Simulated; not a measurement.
# An interface of Pd on GaN

The task, for GaN: relax bulk Pd, strain Pd to the base's plane, then build the interface, and read its line-up and energy.

The COD entry's cell or inner coordinates are ideal or old and differ from later refinements, so a difference from it is no clean test against experiment.

Method: DFT PBE, scalar-relativistic, plane waves, PAW.

1 further run of the same task is left out (set aside as unsound or not needed).

**Measured values to compare with.**

“Dislocation healing during hydrogen absorption and desorption in palladium”, 2022, arxiv:2204.14071 quotes, for a bulk crystal of Pd at 293.15 K: lattice constant a 3.8902 ± 0.0006 Å.

How close the calculation comes is told below.

**1. The starting structure**

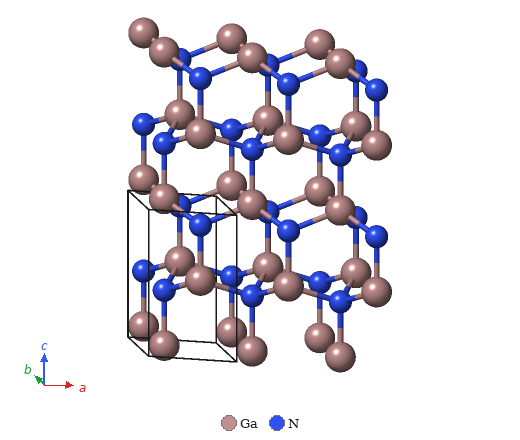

Start, viewed slightly off an axis; gallium pink, nitrogen blue. 3×2×2 cells are drawn. Atoms on the faces are drawn again on the opposite ones.

As a file:

```
Ga N
1.0
     3.21843    0.00000    0.00000
    -1.60921    2.78724    0.00000
     0.00000    0.00000    5.24303
Ga N
2 2
Direct
  0.33333 0.66667 0.99913
  0.66667 0.33333 0.49913
  0.33333 0.66667 0.37587
  0.66667 0.33333 0.87587
```

This cell was relaxed beforehand with the same method: volume 11.76 Å³/atom, gap on the mesh 1.71 eV.

**2. The film's bulk: Pd**

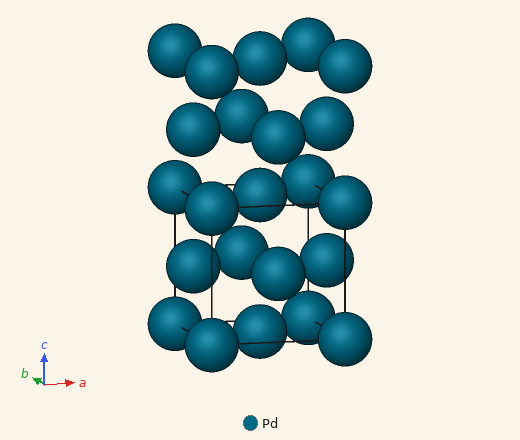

Bulk Pd as given (palladium blue).

**3. Quick check of gap, pressure and forces (Pd)**

Input file input.yaml:

```yaml
crystal:
  lattice:
    - [0.0, 1.9449, 1.9449]
    - [1.9449, 0.0, 1.9449]
    - [1.9449, 1.9449, 0.0]
  atoms:
    - { symbol: Pd, position: [0.0, 0.0, 0.0] }
basis:
  ecutwfc: 420
kpoints:
  mp_grid: { grid: [8, 8, 8] }
hamiltonian:
  xc: pbe
scf:
  occupations: { method: gaussian, width: 0.1 }
output:
  forces: true
  stress: true
  eigenvalues: true
```

Started as:

```bash
$ dft run input.yaml --threads 4 --pin off --max-ram 10240MiB --backend cpu --events-out ev --progress --plain --runs-dir out
```

The program printed (excerpt; [...] marks lines left out):

```text
[...]
SCF converged after 6 iterations
Free energy (F): -6972.818515 eV
[...]
E sigma→0 (E₀):  -6972.812754 eV
Entropy (-TS):   -0.011522 eV (-11.522 meV/atom)
Fermi energy:    19.993955 eV
[...]
--- Forces (eV/Å), atoms counted from 1 ---
  atom   1  Pd    -0.00000000     0.00000000     0.00000000
[...]
--- Stress (GPa, compression-positive) ---
        8.476587      -0.000000       0.000000
        0.000000       8.476587       0.000000
        0.000000       0.000000       8.476587
  P = ⅓ Tr σ = 8.4766 GPa (84.766 kbar)
--- Band table (eV; the first three rows and the last of 29) ---
  k-point 0: bands = ["-64.1952", "-29.6981", "-29.6981", "-29.6981", "12.7150", "17.0677", "17.0677", "17.0677", "18.6844", "18.6844", "36.9114", "41.6251", "41.6251"]
[...]
```

It took 0.2 s on 4 threads of Intel Xeon 6975P-C (Granite Rapids), shared host; peak memory 0.31 GiB.

From the probe: pressure 8.5 GPa, largest force 0.00 eV/Å, gap on this mesh none (metal). Stress or forces are large, so a loose relaxation on a coarse mesh comes first.

**4. Coarse relaxation (Pd)**

Edit input.yaml of step 3 so:

```diff
@@ -19 +19,6 @@
   eigenvalues: true
+relax:
+  adjacent_minimum: "off"
+  f_tol: 0.05
+  max_steps: 80
+  cell: { stress_tol: 0.5 }
```

Started as:

```bash
$ dft run input.yaml --threads 4 --pin off --max-ram 10240MiB --backend cpu --events-out ev --progress --plain --runs-dir out
```

The program printed:

```text
Warning: RAYON_NUM_THREADS=4 ignored (pool sized by the plan → 4); use --threads N
Engine: dft, x86_64-unknown-linux-gnu
Pseudopotentials: kind: paw
Pseudopotential: Pd, paw, valence charge 18, recommended cutoff 420 eV (normal), Pd.paw
Functional definition: PBE
  parameter kappa = 0.804
  parameter beta = 0.06672455060314922
  exchange = pbe_x(kappa = kappa, mu = beta*pi^2/3)
  correlation = pbe_c(beta = beta)
Crystal: 1 atoms, lattice volume = 14.714 Å³
Basis set: ecut = 420 eV, 283 PW (Γ), exchange–correlation on 40×40×40 points (8 copies of the dense FFT grid, shifted against one another)
Bands: 13, of which v1, the nominal top of the filled ones, is band 9 counted from 1 (8 counted from 0)
Symmetry: 48 space group operations
Space group: Fm-3m (ITA 225), of the structure as read, at distance tolerance 2.5e-5 Å
k-points: 29 of 512
Non-local potential: Pd, projectors of the file, l = 0: 2, l = 1: 2, l = 2: 2, l = 3: 1
PAW form: soft (Blöchl's): semilocal exchange-correlation on the pseudo side does not see the compensation charge
PAW one-centre angular grid: Pd, 590 points (default); XC on 64 Gauss nodes
Initial density: superposition of atomic densities (neutral atoms: chi_scale 0, normalization atom), corrected by the library's trained network
Initial wavefunctions: pseudopotential atomic-orbital guess
Functional: x = pbe(κ = 0.804, μ = 0.2195149727645171), c = pbe(β = 0.06672455060314922)
SCF iter   1: F=—  HF=-6972.820047 eV  |F-HF|=—  |Δ(HF+E_count)|=         —  Δρ=6.98e-3  dr2=6.52e-3  ethr=1.77e-3  ⟨swp⟩=5.0  Hψ=2152  notcnv=0
preconditioner: auto → none  [metal: Δε(μ)=0.092 eV  Ē_g=14.394 eV  σ=0.100 eV  W_gap=0.41  n_scr=8 (ndim 8)  ℏωp=30.6 eV  f_vac=0.000  D(μ)=2.20/eV (n_scr^D=26)  sad-step TF]
SCF iter   2: F=—  HF=-6972.818514 eV  |F-HF|=—  |Δ(HF+E_count)|=   1.53e-3  Δρ=2.46e-3  dr2=6.09e-4  ethr=3.62e-5  ⟨swp⟩=1.1  Hψ=618  notcnv=0
SCF iter   3: F=—  HF=-6972.818500 eV  |F-HF|=—  |Δ(HF+E_count)|=   1.37e-5  Δρ=6.47e-4  dr2=3.22e-5  ethr=3.39e-6  ⟨swp⟩=1.3  Hψ=418  notcnv=0
SCF iter   4: F=—  HF=-6972.818515 eV  |F-HF|=—  |Δ(HF+E_count)|=   1.47e-5  Δρ=7.40e-5  dr2=4.68e-7  ethr=1.79e-7  ⟨swp⟩=2.2  Hψ=617  notcnv=0
iter 5 did not close the SCF: its close was put off for the readings that it lacked (scf_convergence_deferred on its scf_iter line)
SCF iter   5: F=-6972.818515 eV  HF=-6972.818515 eV  |F-HF|=2.04e-10  |Δ(HF+E_count)|=   1.74e-7  Δρ=4.04e-6  dr2=5.88e-10  ethr=2.60e-9  ⟨swp⟩=3.0  Hψ=659  notcnv=0
SCF iter   6: F=-6972.818515 eV  HF=-6972.818515 eV  |F-HF|=2.27e-11  |Δ(HF+E_count)|=  5.18e-11  Δρ=5.74e-7  dr2=4.25e-11  ethr=3.27e-12  ⟨swp⟩=1.1  Hψ=1130  notcnv=0
SCF 1 converged in 6 iterations: F = -6972.818515 eV  dr2 = 4.25e-11
relax step   1: F+E_penalty+E_count = -6972.81851485 eV  Δ(F+E_penalty+E_count) = +0.000e0 eV  max|allowed force component| = 0.000e0 eV/Å  Δτ_max = 0.0000 Å  P = +8.477 GPa  Ω = 14.714 Å³  (6 SCF iters, dr2 threshold 1.00e-7 eV, accepted)
Crystal: 1 atoms, lattice volume = 15.841 Å³
Basis set: ecut = 420 eV, 331 PW (Γ), exchange–correlation on 40×40×40 points (8 copies of the dense FFT grid, shifted against one another)
Initial density: handed on by an earlier stage of this run
Initial wavefunctions: those handed on with the density
iter 1 solved again at ethr=3.79e-5 eV; its pass at ethr=3.10e-3 eV (dr2=6.82e-3 eV) is discarded
SCF iter   1: F=—  HF=-6972.830065 eV  |F-HF|=—  |Δ(HF+E_count)|=         —  Δρ=6.77e-3  dr2=6.90e-3  ethr=3.79e-5  ⟨swp⟩=1.0  Hψ=2786  notcnv=0
preconditioner: auto → none  [metal: Δε(μ)=0.081 eV  Ē_g=13.641 eV  σ=0.100 eV  W_gap=0.39  n_scr=8 (ndim 8)  ℏωp=29.5 eV  f_vac=0.000  D(μ)=2.27/eV (n_scr^D=26)]
SCF iter   2: F=—  HF=-6972.829103 eV  |F-HF|=—  |Δ(HF+E_count)|=   9.61e-4  Δρ=4.37e-3  dr2=1.44e-3  ethr=3.79e-5  ⟨swp⟩=2.0  Hψ=514  notcnv=0
SCF iter   3: F=—  HF=-6972.828798 eV  |F-HF|=—  |Δ(HF+E_count)|=   3.05e-4  Δρ=1.63e-3  dr2=2.35e-4  ethr=7.99e-6  ⟨swp⟩=2.3  Hψ=549  notcnv=0
SCF iter   4: F=—  HF=-6972.828798 eV  |F-HF|=—  |Δ(HF+E_count)|=   4.79e-7  Δρ=4.18e-4  dr2=1.47e-5  ethr=1.31e-6  ⟨swp⟩=1.0  Hψ=377  notcnv=0
SCF iter   5: F=—  HF=-6972.828800 eV  |F-HF|=—  |Δ(HF+E_count)|=   2.06e-6  Δρ=5.42e-5  dr2=2.27e-7  ethr=8.18e-8  ⟨swp⟩=1.2  Hψ=427  notcnv=0
SCF iter   6: F=-6972.828800 eV  HF=-6972.828800 eV  |F-HF|=3.84e-10  |Δ(HF+E_count)|=   6.76e-8  Δρ=4.04e-6  dr2=9.99e-10  ethr=5.56e-10  ⟨swp⟩=4.1  Hψ=1143  notcnv=0
SCF 2 converged in 6 iterations: F = -6972.828800 eV  dr2 = 9.99e-10
relax step   2: F+E_penalty+E_count = -6972.82880001 eV  Δ(F+E_penalty+E_count) = -1.029e-2 eV  max|allowed force component| = 0.000e0 eV/Å  Δτ_max = 0.0000 Å  P = -4.419 GPa  Ω = 15.841 Å³  energy of the carried Pulay correction = -4.602e-4 eV  (6 SCF iters, dr2 threshold 1.00e-7 eV, accepted)
Crystal: 1 atoms, lattice volume = 15.436 Å³
Basis set: ecut = 420 eV, 307 PW (Γ), exchange–correlation on 40×40×40 points (8 copies of the dense FFT grid, shifted against one another)
iter 1 solved again at ethr=5.65e-6 eV; its pass at ethr=3.10e-3 eV (dr2=1.02e-3 eV) is discarded
SCF iter   1: F=—  HF=-6972.835460 eV  |F-HF|=—  |Δ(HF+E_count)|=         —  Δρ=2.47e-3  dr2=9.00e-4  ethr=5.65e-6  ⟨swp⟩=1.6  Hψ=2548  notcnv=0
preconditioner: auto → none  [metal: Δε(μ)=0.086 eV  Ē_g=13.859 eV  σ=0.100 eV  W_gap=0.40  n_scr=8 (ndim 8)  ℏωp=29.9 eV  f_vac=0.000  D(μ)=2.34/eV (n_scr^D=26)]
SCF iter   2: F=—  HF=-6972.835327 eV  |F-HF|=—  |Δ(HF+E_count)|=   1.33e-4  Δρ=1.56e-3  dr2=1.80e-4  ethr=5.00e-6  ⟨swp⟩=2.0  Hψ=519  notcnv=0
SCF iter   3: F=—  HF=-6972.835279 eV  |F-HF|=—  |Δ(HF+E_count)|=   4.79e-5  Δρ=5.75e-4  dr2=2.65e-5  ethr=1.00e-6  ⟨swp⟩=2.2  Hψ=543  notcnv=0
SCF iter   4: F=—  HF=-6972.835274 eV  |F-HF|=—  |Δ(HF+E_count)|=   5.11e-6  Δρ=1.18e-4  dr2=1.06e-6  ethr=1.47e-7  ⟨swp⟩=1.0  Hψ=377  notcnv=0
SCF iter   5: F=-6972.835274 eV  HF=-6972.835274 eV  |F-HF|=2.91e-9  |Δ(HF+E_count)|=   1.53e-7  Δρ=1.29e-5  dr2=1.00e-8  ethr=5.56e-10  ⟨swp⟩=2.3  Hψ=1356  notcnv=0
SCF 3 converged in 5 iterations: F = -6972.835274 eV  dr2 = 1.00e-8
relax step   3: F+E_penalty+E_count = -6972.83527402 eV  Δ(F+E_penalty+E_count) = -6.474e-3 eV  max|allowed force component| = 0.000e0 eV/Å  Δτ_max = 0.0000 Å  P = -0.460 GPa  Ω = 15.436 Å³  energy of the carried Pulay correction = -2.987e-4 eV  (5 SCF iters, dr2 threshold 1.00e-7 eV, accepted)
Initial wavefunctions: pseudopotential atomic-orbital guess (no wavefunctions were taken with the density)
iter 1 solved again at ethr=1.20e-8 eV; its pass at ethr=3.10e-3 eV (dr2=2.17e-6 eV) is discarded
SCF iter   1: F=—  HF=-6972.835420 eV  |F-HF|=—  |Δ(HF+E_count)|=         —  Δρ=4.16e-4  dr2=7.33e-7  ethr=1.20e-8  ⟨swp⟩=2.6  Hψ=3043  notcnv=0
preconditioner: auto → none  [metal: Δε(μ)=0.086 eV  Ē_g=13.869 eV  σ=0.100 eV  W_gap=0.40  n_scr=8 (ndim 8)  ℏωp=29.9 eV  f_vac=0.000  D(μ)=2.31/eV (n_scr^D=26)]
SCF iter   2: F=—  HF=-6972.835480 eV  |F-HF|=—  |Δ(HF+E_count)|=   6.01e-5  Δρ=2.08e-4  dr2=1.88e-7  ethr=4.07e-9  ⟨swp⟩=2.0  Hψ=568  notcnv=0
SCF iter   3: F=—  HF=-6972.835500 eV  |F-HF|=—  |Δ(HF+E_count)|=   1.99e-5  Δρ=3.29e-5  dr2=1.11e-7  ethr=1.04e-9  ⟨swp⟩=2.0  Hψ=494  notcnv=0
SCF iter   4: F=-6972.835500 eV  HF=-6972.835500 eV  |F-HF|=1.82e-8  |Δ(HF+E_count)|=   1.14e-7  Δρ=6.99e-6  dr2=7.47e-10  ethr=5.56e-12  ⟨swp⟩=3.6  Hψ=1551  notcnv=0
SCF 4 converged in 4 iterations: F = -6972.835500 eV  dr2 = 7.47e-10
relax step   4: F+E_penalty+E_count = -6972.83550029 eV  Δ(F+E_penalty+E_count) = -2.263e-4 eV  max|allowed force component| = 0.000e0 eV/Å  Δτ_max = 0.0000 Å  P = -0.486 GPa  Ω = 15.436 Å³  stress off target by 4.86e-1 GPa  SCF on the basis re-selected at this cell (its energy is not comparable with the rows above)  (4 SCF iters)
basis re-selected at this cell: Δ(F+E_penalty+E_count) = -2.263e-4 eV, ΔP = -0.025 GPa vs the last step (what re-selecting the basis moved, of the pressure what is left beyond the Pulay correction that the steps carried, after the strain that the cell walked since its last selection, with what the two solves' SCF thresholds leave and, on support functions, any second-order correction that the steps lacked; it is no measure of the basis error at this ecutwfc). This SCF's stress stands 4.86e-1 GPa from its target on what of the cell is left free (relax.cell.stress_tol is 5.00e-1 GPa) and its largest allowed force component is 0.00e0 eV/Å (relax.f_tol is 5.00e-2 eV/Å): within both
SCF converged after 4 iterations
Free energy (F): -6972.835500 eV
Harris-Foulkes:  -6972.835500 eV  (|F-HF|=1.82e-8)
Internal energy: -6972.823970 eV  (E = F + TS)
E sigma→0 (E₀):  -6972.829735 eV
Entropy (-TS):   -0.011530 eV (-11.530 meV/atom)
Fermi energy:    18.734059 eV
--- Per-component energies (eV) ---
  E_band       = -154.114201
  E_kinetic    = 513.224795
  E_local      = -1813.461080  (includes V_loc(G=0)·N_el)
  E_nonlocal   = 217.400384
  E_hartree    = 734.750481
  E_xc         = -168.395460
  E_vxc        = -211.241099  (∫ρ·V_xc dr)
  E_paw        = -3750.328642  (= ΣΔE_a)
  E_vpaw       = -329.538449  (= ΣTr[D̂ρ^β])
  E_aug_tail   = 0.000210  (compensation charges beyond the density's cutoff)
  E_ewald      = -2706.014658
  E_smearing   = -0.011530  (= −TS)
  E_closure    = 0.000000  (closes the sum)
  Σ components = -6972.835500   (vs F -6972.835500, Δ=0.00e0)
--- Forces (eV/Å), atoms counted from 1 ---
  atom   1  Pd     0.00000000     0.00000000     0.00000000
  max |Σ_I F_I| component: 6.57e-32 eV/Å
--- Stress (GPa, compression-positive) ---
       -0.485612      -0.000000      -0.000000
       -0.000000      -0.485612      -0.000000
       -0.000000      -0.000000      -0.485612
  P = ⅓ Tr σ = -0.4856 GPa (-4.856 kbar)
--- Band table (eV; the first three rows and the last of 29) ---
  k-point 0: bands = ["-65.3014", "-30.8379", "-30.8379", "-30.8379", "11.8274", "16.0270", "16.0270", "16.0270", "17.5214", "17.5214", "35.6343", "40.0950", "40.0950"]
  k-point 1: bands = ["-65.2950", "-30.8898", "-30.8454", "-30.8454", "12.3563", "15.8707", "16.1882", "16.1882", "17.4610", "17.4610", "35.9766", "37.5176", "40.6523"]
  k-point 2: bands = ["-65.2793", "-31.0141", "-30.8633", "-30.8633", "13.4810", "15.9921", "16.2994", "16.2994", "17.6672", "17.6672", "32.7467", "36.5923", "41.5498"]
  k-point 28: bands = ["-65.2425", "-31.0696", "-31.0696", "-30.9718", "14.6335", "15.5176", "15.5176", "17.4392", "18.9440", "27.3015", "27.3015", "28.6180", "29.9062"]
--- Relaxed structure (3 steps of the walk, 3 accepted, 1 SCFs on fresh bases) ---
  F+E_penalty+E_count = -6972.83550029 eV   max|allowed force component| = 0.000e0 eV/Å   (the final SCF, on the basis selected at the relaxed cell)
  cell:  # Å, volume = 15.4358 Å³
    - [2.884060185806918e-34, 1.9762093480831033, 1.9762093480831033]
    - [1.9762093480831033, 3.648365990741256e-34, 1.9762093480831033]
    - [1.9762093480831033, 1.9762093480831033, 5.987062138652318e-34]
  atoms:
    - { symbol: Pd, position: [0.0, 0.0, 0.0] }
```

It took 0.56 s on 4 threads of Intel Xeon 6975P-C (Granite Rapids), shared host; peak memory 0.33 GiB.

Relaxation path:

| step | energy from step 1 (eV/cell) | largest force component (eV/Å) | pressure (GPa) | volume (Å³) |
| --- | --- | --- | --- | --- |
| 1 | 0.0000 | 0.0000 | 8.48 | 14.71 |
| 2 | -0.0103 | 0.0000 | -4.42 | 15.84 |
| 3 | -0.0168 | 0.0000 | -0.46 | 15.44 |
| 4 | -0.0170 | 0.0000 | -0.49 | 15.44 |

Step 1 is the start. Step 4 repeats the geometry before it on a plane-wave basis chosen anew for that cell, so its energy need not be comparable with the rows above.

Lengths and angles in the start's conventional setting:

|  | before | after | change |
| --- | --- | --- | --- |
| a (Å) | 3.890 | 3.952 | +1.6 % |
| b (Å) | 3.890 | 3.952 | +1.6 % |
| c (Å) | 3.890 | 3.952 | +1.6 % |
| volume (Å³/atom) | 14.71 | 15.44 | +4.9 % |
| shortest distance (Å) | 2.751 | 2.795 | +1.6 % |
| space group (0.01 Å) | Fm-3m | Fm-3m | same |

The run keeps the 48 symmetry operations of the start, so it could not have lowered the symmetry.

(Part 1 of 3 ends here.)
